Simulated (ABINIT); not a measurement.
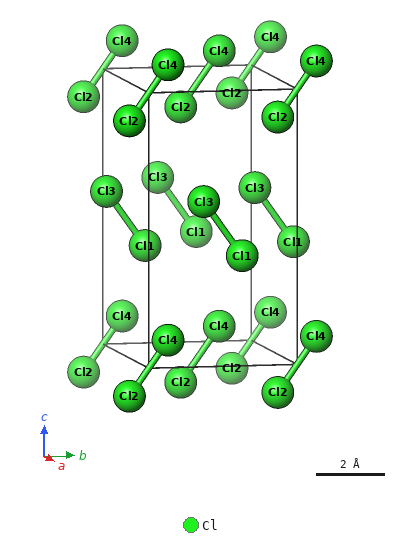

**Figure 1.** The structure (ball-and-stick view of the cell 2 times as large as that of the calculation, set on its symmetry axes, seen slightly off an axis; atoms are numbered from 1 in the order of the input). An atom can appear more than once, as a periodic image.

Optical-spectrum calculation, with input and output: Cl (part 1 of 2)

The run: optical-spectrum calculation of Cl (Cmce, 4 atoms in the cell). Method and program: Kohn-Sham DFT of a periodic cell, PBEsol, PseudoDojo NC SR PBEsol v0.4.1 standard, no spin polarisation (ABINIT 10.8.3).

The structure derives from an entry of the Crystallography Open Database.

What the program printed
```
.Version 10.8.3 of ABINIT
 DATASET    1 : space group Cm c a (# 64); Bravais oC (1-face-center ortho.)
================================================================================
 Values of the parameters that define the memory need for DATASET  1.
     intxc =       0    ionmov =       0      iscf =       7    lmnmax =       6
     lnmax =       6     mgfft =      72  mpssoang =       3    mqgrid =    3493
     natom =       4  nloc_mem =       1    nspden =       1   nspinor =       1
    nsppol =       1      nsym =       8    n1xccc =    2501    ntypat =       1
    occopt =       1   xclevel =       2
       mpw =        4726          nfft =       93312          nkpt =          63
================================================================================
================================================================================

 DATASET    2 : space group Cm c a (# 64); Bravais oC (1-face-center ortho.)
================================================================================
 Values of the parameters that define the memory need for DATASET  2.
     intxc =       0    ionmov =       0      iscf =      -2    lmnmax =       6
     lnmax =       6     mgfft =      72  mpssoang =       3    mqgrid =    3493
     natom =       4  nloc_mem =       1    nspden =       1   nspinor =       1
    nsppol =       1      nsym =       8    n1xccc =    2501    ntypat =       1
    occopt =       1   xclevel =       2
       mpw =        4726          nfft =       93312          nkpt =          63
================================================================================
================================================================================

 DATASET    3 : space group Cm c a (# 64); Bravais oC (1-face-center ortho.)
================================================================================
 Values of the parameters that define the memory need for DATASET  3.
     intxc =       0    ionmov =       0      iscf =       7    lmnmax =       6
     lnmax =       6     mgfft =      72  mpssoang =       3    mqgrid =    3493
     natom =       4  nloc_mem =       1    nspden =       1   nspinor =       1
    nsppol =       1      nsym =       8    n1xccc =    2501    ntypat =       1
    occopt =       1   xclevel =       2
       mpw =        4726          nfft =       93312          nkpt =          63
================================================================================
================================================================================

--------------------------------------------------------------------------------
------------- Echo of variables that govern the present computation ------------
--------------------------------------------------------------------------------
 -outvars: echo values of preprocessed input variables --------
            acell      7.3075308520E+00  7.3075308520E+00  1.5514651483E+01 Bohr
              amu      3.54527000E+01
          chkprim           0
      chksymtnons           0
           diemac      6.00000000E+00
             ecut      2.50000000E+01 Hartree
           getden1          0
           getden2          1
           getden3          0
           getwfk1          0
           getwfk2          0
           getwfk3          2
             iscf1          7
             iscf2         -2
             iscf3          7
                       outvar_i_n : Printing only first  50 k-points.
              ixc     -116133
           jdtset        1    2    3
                       outvar_i_n : Printing only first  50 k-points.
         kptrlatt        8    0    0      0    8    0      0    0    4
          kptrlen      5.84602468E+01
            natom           4
            nband1         14
            nband2         30
            nband3         26
           nbdbuf1          0
           nbdbuf2          4
           nbdbuf3          0
           ndtset           3
            ngfft          36      36      72
             nkpt          63
            nstep1         80
            nstep2        120
            nstep3         80
             nsym           8
           ntypat           1
        optdriver1          0
        optdriver2          0
        optdriver3          8
           prtden1          1
           prtden2          0
           prtden3          1
        prtebands           0
           prteig           0
           prtevk1          0
           prtevk2          0
           prtevk3          1
            prtwf1          0
            prtwf2          1
            prtwf3          1
            rprim      8.1329641740E-01 -5.8184958320E-01  0.0000000000E+00
                       8.1329641740E-01  5.8184958320E-01  0.0000000000E+00
                       0.0000000000E+00  0.0000000000E+00  1.0000000000E+00
          spgroup          64
           tolsym      1.00000000E-06
           tolvrs1     1.00000000E-12
           tolvrs2     0.00000000E+00
           tolvrs3     0.00000000E+00
           tolwfr1     0.00000000E+00
           tolwfr2     1.00000000E-12
           tolwfr3     0.00000000E+00
            typat      1  1  1  1
         wfk_task1          0
         wfk_task2          0
         wfk_task3          7
                       outvars : Printing only first  50 k-points.
           xangst      3.1449999979E+00  5.8499999961E-01  3.2839999978E+00
                       3.1449999979E+00  1.6649999989E+00  7.3889999950E+00
                       3.1449999979E+00 -5.8499999961E-01  4.9259999967E+00
                       3.1449999979E+00 -1.6649999989E+00  8.2099999944E-01
            xcart      5.9431886620E+00  1.1054897829E+00  6.2058605933E+00
                       5.9431886620E+00  3.1463939975E+00  1.3963186335E+01
                       5.9431886620E+00 -1.1054897829E+00  9.3087908899E+00
                       5.9431886620E+00 -3.1463939975E+00  1.5514651483E+00
             xred      3.7000000000E-01  6.3000000000E-01  4.0000000000E-01
                       1.3000000000E-01  8.7000000000E-01  9.0000000000E-01
                       6.3000000000E-01  3.7000000000E-01  6.0000000000E-01
                       8.7000000000E-01  1.3000000000E-01  1.0000000000E-01
            znucl       17.00000

================================================================================

 chkinp: Checking input parameters for consistency, jdtset=   1.

 chkinp: Checking input parameters for consistency, jdtset=   2.

 chkinp: Checking input parameters for consistency, jdtset=   3.

================================================================================
== DATASET  1 ==================================================================

--- !DatasetInfo
iteration_state: {dtset: 1, }
dimensions: {natom: 4, nkpt: 63, mband: 14, nsppol: 1, nspinor: 1, nspden: 1, mpw: 4726, }
cutoff_energies: {ecut:  25.0, pawecutdg:  -1.0, }
electrons: {nelect:   2.80000000E+01, charge:   0.00000000E+00, occopt:   1.00000000E+00, tsmear:   1.00000000E-02, }
meta: {optdriver: 0, ionmov: 0, optcell: 0, iscf: 7, paral_kgb: 0, }
...

 Real(R)+Recip(G) space primitive vectors, cartesian coordinates (Bohr,Bohr^-1):
 R(1)=  5.9431887 -4.2518838  0.0000000  G(1)=  0.0841299 -0.1175949  0.0000000
 R(2)=  5.9431887  4.2518838  0.0000000  G(2)=  0.0841299  0.1175949  0.0000000
 R(3)=  0.0000000  0.0000000 15.5146515  G(3)=  0.0000000  0.0000000  0.0644552
 Unit cell volume ucvol=  7.8410265E+02 bohr^3
 Angles (23,13,12)=  9.00000000E+01  9.00000000E+01  7.11614758E+01 degrees

 getcut: wavevector=  0.0000  0.0000  0.0000  ngfft=  36  36  72
         ecut(hartree)=     25.000   => boxcut(ratio)=   2.06184

--- Pseudopotential description ------------------------------------------------
- pspini: atom type   1  psp file is ./Cl.upf
  17.00000   7.00000  180301                  znucl, zion, pspdat
12 -116133 2 -1 1028                          pspcod,pspxc,lmax,lloc,mmax
     nproj     2     2     2

   1.00298273E+03                                ecore*ucvol(ha*bohr**3)
--------------------------------------------------------------------------------

================================================================================

--- !BeginCycle
iteration_state: {dtset: 1, }
solver: {iscf: 7, nstep: 80, nline: 4, wfoptalg: 0, }
tolerances: {tolvrs: 1.00E-12, }
...

     iter   Etot(hartree)      deltaE(h)  residm     vres2
 ETOT  1  -65.341598079579    -6.534E+01 4.803E-02 1.479E+01
 ETOT  2  -65.428222074069    -8.662E-02 2.438E-03 2.704E+00
 ETOT  3  -65.428908984610    -6.869E-04 9.583E-05 2.062E-01
 ETOT  4  -65.428986437142    -7.745E-05 4.547E-06 4.835E-02
 ETOT  5  -65.428997272787    -1.084E-05 3.057E-07 2.134E-03
 ETOT  6  -65.428997552590    -2.798E-07 2.678E-08 7.557E-05
 ETOT  7  -65.428997569186    -1.660E-08 1.237E-09 4.068E-06
 ETOT  8  -65.428997570701    -1.515E-09 1.245E-10 1.585E-07
 ETOT  9  -65.428997570769    -6.841E-11 6.765E-12 1.211E-08
 ETOT 10  -65.428997570775    -5.599E-12 7.184E-13 4.164E-10
 ETOT 11  -65.428997570777    -2.103E-12 5.632E-14 3.605E-11
 ETOT 12  -65.428997570777    -3.126E-13 4.357E-15 3.710E-12
 ETOT 13  -65.428997570777     3.126E-13 4.481E-16 3.210E-14

 At SCF step   13       vres2   =  3.21E-14 < tolvrs=  1.00E-12 =>converged.

 Cartesian components of stress tensor (hartree/bohr^3)
  sigma(1 1)= -1.32334407E-06  sigma(3 2)=  0.00000000E+00
  sigma(2 2)=  4.47219855E-05  sigma(3 1)=  0.00000000E+00
  sigma(3 3)=  6.34127730E-05  sigma(2 1)=  0.00000000E+00

--- !ResultsGS
iteration_state: {dtset: 1, }
comment   : Summary of ground state results
lattice_vectors:
- [  5.9431887,  -4.2518838,   0.0000000, ]
- [  5.9431887,   4.2518838,   0.0000000, ]
- [  0.0000000,   0.0000000,  15.5146515, ]
lattice_lengths: [   7.30753,    7.30753,   15.51465, ]
lattice_angles: [ 90.000,  90.000,  71.161, ] # degrees, (23, 13, 12)
lattice_volume:   7.8410265E+02
convergence: {deltae:  3.126E-13, res2:  3.210E-14, residm:  4.481E-16, diffor: null, }
etotal    :  -6.54289976E+01
entropy   :   0.00000000E+00
fermie    :  -3.01310857E-02
cartesian_stress_tensor: # hartree/bohr^3
- [ -1.32334407E-06,   0.00000000E+00,   0.00000000E+00, ]
- [  0.00000000E+00,   4.47219855E-05,   0.00000000E+00, ]
- [  0.00000000E+00,   0.00000000E+00,   6.34127730E-05, ]
pressure_GPa:  -1.0475E+00
xred      :
- [  3.7000E-01,   6.3000E-01,   4.0000E-01, Cl]
- [  1.3000E-01,   8.7000E-01,   9.0000E-01, Cl]
- [  6.3000E-01,   3.7000E-01,   6.0000E-01, Cl]
- [  8.7000E-01,   1.3000E-01,   1.0000E-01, Cl]
cartesian_forces: # hartree/bohr
- [ -7.17267228E-20,  -3.39536582E-03,   1.40208915E-03, ]
- [  7.17267228E-20,   3.39536582E-03,   1.40208915E-03, ]
- [  7.17267228E-20,   3.39536582E-03,  -1.40208915E-03, ]
- [ -7.17267228E-20,  -3.39536582E-03,  -1.40208915E-03, ]
force_length_stats: {min:   3.67346745E-03, max:   3.67346745E-03, mean:   3.67346745E-03, }
...

 Integrated electronic density in atomic spheres:
 ------------------------------------------------
 Atom  Sphere_radius  Integrated_density
    1        2.00000          4.97710059
    2        2.00000          4.97710059
    3        2.00000          4.97710059
    4        2.00000          4.97710059
================================================================================

 ----iterations are completed or convergence reached----

 Mean square residual over all n,k,spin=   19.233E-18; max=  44.806E-17
 reduced coordinates (array xred) for    4 atoms
       0.370000000000      0.630000000000      0.400000000000
       0.130000000000      0.870000000000      0.900000000000
       0.630000000000      0.370000000000      0.600000000000
       0.870000000000      0.130000000000      0.100000000000
 rms dE/dt=  1.7224E-02; max dE/dt=  2.1753E-02; dE/dt below (all hartree)
    1      -0.014436700877      0.014436700877     -0.021752924540
    2       0.014436700877     -0.014436700877     -0.021752924540
    3       0.014436700877     -0.014436700877      0.021752924540
    4      -0.014436700877      0.014436700877      0.021752924540
```

Timing: the ABINIT run behind this (4 atoms in its input) took 5.5 min of wall time on one thread of Arm Neoverse V2. The host was shared with other jobs.
